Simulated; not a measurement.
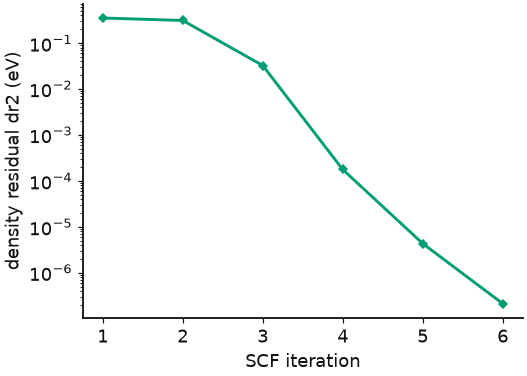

The plot shows the SCF iterations of a calculation: density residual dr2. The starting density is a sum of atomic densities corrected by a trained network.

LaGe3Ir (5 atoms in the cell), run with an electronic-structure code.

```
crystal:
  lattice:
    - [-2.226126166, 2.226126166, 5.0412757667]
    - [2.226126166, -2.226126166, 5.0412757667]
    - [2.226126166, 2.226126166, -5.0412757667]
  atoms:
    - { symbol: Ge, position: [0.3423847317, 0.8423847317, 0.5] }
    - { symbol: Ge, position: [0.8423847317, 0.3423847317, 0.5] }
    - { symbol: Ge, position: [0.0001756349, 0.0001756349, 0.0] }
    - { symbol: Ir, position: [0.2389689404, 0.2389689404, 0.0] }
    - { symbol: La, position: [0.5791234512, 0.5791234512, 0.0] }
basis:
  ecutwfc: "800 eV"
  ecutrho_ratio: 4
kpoints:
  mp_grid: { grid: [10, 10, 10] }
hamiltonian:
  xc: r2scan
scf:
  occupations: { method: gaussian, width: 0.05 }
  algorithm: direct_min
output:
  forces: true
  stress: true
  write_density: true
  write_potential: true
  elf: true
  volumetric_format: npy
```

Run as:
```bash
dft run input.yaml --threads 4 --pin off --max-ram 7168MiB --backend cpu --events-out ev --progress --plain --runs-dir out
```

> Was self-consistency reached?

It did not finish: the time limit cut it off after 6 iterations. The residual is still falling at the last step (down to 2.1 × 10⁻⁷).

> What is the residual at the start and at the end?

It starts near 0.4 and ends near 2 × 10⁻⁷ eV.

Time and hardware: the run behind this (5 atoms in its input) was stopped at its time limit after 2.5 min of wall time on 4 threads of Arm Neoverse V2, with a peak memory of 2.7 GiB. The host was shared with other jobs. The program was a development build.
